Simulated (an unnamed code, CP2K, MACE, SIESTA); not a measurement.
**Other levels on liquid Al2O3 at 2363 K (110 atoms)**

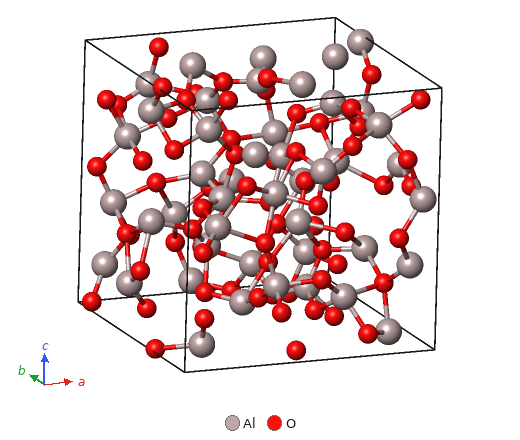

The cell (aluminium light grey, oxygen red). Bonds to atoms that aren't drawn are left out. Some periodic images of atoms are drawn too.

Density of this cell: 2.93 g/cm³. The cell holds 110 atoms: 44 Al and 66 O. Its edges and angles: a = 10.829 Å, b = 10.829 Å, c = 10.829 Å, α = 90.0°, β = 90.0°, γ = 90.0°. 110 atoms (44 Al, 66 O) placed at random at 2.93 g/cm³, melted at 4500 K for 20 ps at fixed volume with the Morse and Coulomb pair potential with partial charges (Pedone, Malavasi, Menziani, Cormack and Segre, J. Phys. Chem. B 110, 11780 (2006)). Snapshot at the end of a hold of 20 ps at 2363 K and fixed volume. Then every atom was moved at random, 0.03 Å r.m.s. a Cartesian component.

Geometry: as built.

The reference, a calculation:

* method: Kohn-Sham DFT, PBE, PAW, plane waves (unnamed code); cutoff 420 eV, Γ point, fermi-dirac smearing of 0.05 eV; PAW set soft_2
* r.m.s. force component: 2.702 eV/Å
* longest force: 16.86 eV/Å
* gap (highest filled to lowest empty level): 0.7099 eV
* SCF cycles: 10
* time: 14 s on 4 threads of Arm Neoverse V1, shared host
* CPU time: 55 s

Runs, in no order:
A. CP2K PBE, SZV-MOLOPT-SR, 450/40 Ry, OT DIIS: Kohn-Sham DFT, PBE, GTH-PBE pseudopotentials, Gaussian and plane waves, SZV-MOLOPT-SR-GTH, orbital transformation
B. SIESTA PBE, DZP, shift 0.01 Ry, mesh 350 Ry: Kohn-Sham DFT, PBE, PseudoDojo 0.4.1 norm-conserving pseudopotentials (converted to PSML), numerical atomic orbitals (DZP), diagonalisation
C. CP2K PBE, DZVP-MOLOPT-SR, 450/40 Ry, OT DIIS: Kohn-Sham DFT, PBE, GTH-PBE pseudopotentials, Gaussian and plane waves, DZVP-MOLOPT-SR-GTH, orbital transformation
D. MACE MP-0b2 small potential: machine-learned interatomic potential MACE MP-0b2 small, trained on PBE(+U) plane-wave data

**Question.** Rank the runs by how far their forces lie from the reference's, least first.

C, D, B, A.

```csv
run,"Δ force, r.m.s. (meV/Å)",share of r.m.s. force (%)
"C. CP2K PBE, DZVP-MOLOPT-SR, 450/40 Ry, OT DIIS",104,3.85
D. MACE MP-0b2 small potential,175,6.48
"B. SIESTA PBE, DZP, shift 0.01 Ry, mesh 350 Ry",270,9.98
"A. CP2K PBE, SZV-MOLOPT-SR, 450/40 Ry, OT DIIS",659,24.4
```

Machine-learned potentials mimic data converged in k, so the reference's own k-point error enters their differences. The network of bonds at the start is that of the classical potential that made the cell, and needn't be the one that DFT or experiment would give. The electronic-structure runs sample only Γ, in a cell whose shortest periodic width is 11 Å.

[Logs are printed without paths, hosts, clocks, repeated set-up lines and the standing remarks that a program may print on its own settings, such as how far it seeks lower states.]

[Hosts, paths, dates, database ids (printed as entryN), source tags and the programs' standing remarks are cut or masked in the printed files.]
